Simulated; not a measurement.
# Neighbours in N₂, shell by shell

N₂, cubic, space group Fm3̄m (No. 225), a = 4.823 Å. Cell and atoms were relaxed with LDA.

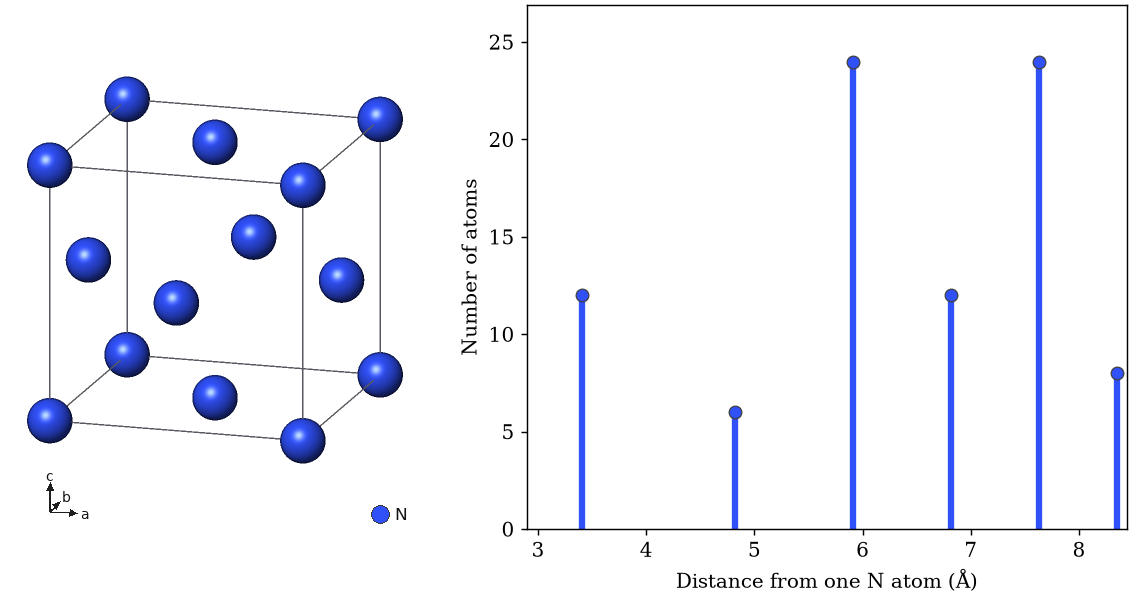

Counting outward from one N, the atoms come in shells: 12 N at 3.41 Å, 6 N at 4.82 Å, 24 N at 5.91 Å and 12 N at 6.82 Å. Twelve nearest neighbours, six at √2 and 24 at √3 times their distance mark a face-centred cubic lattice. A pair distribution function has its peaks at these distances, each broadened by the atoms' motion.

| distance (Å) | element | atoms |
| --- | --- | --- |
| 3.411 | N | 12 |
| 4.823 | N | 6 |
| 5.907 | N | 24 |
| 6.821 | N | 12 |
| 7.626 | N | 24 |
| 8.354 | N | 8 |

Whether N₂ takes this structure at room conditions isn't tested here.

Run time: 22 s on 2 threads of Arm Neoverse V2, shared host (cell relaxation, LDA, spin-polarised, N, 4 atoms, k-mesh 6×6×6, cutoff 420 eV).
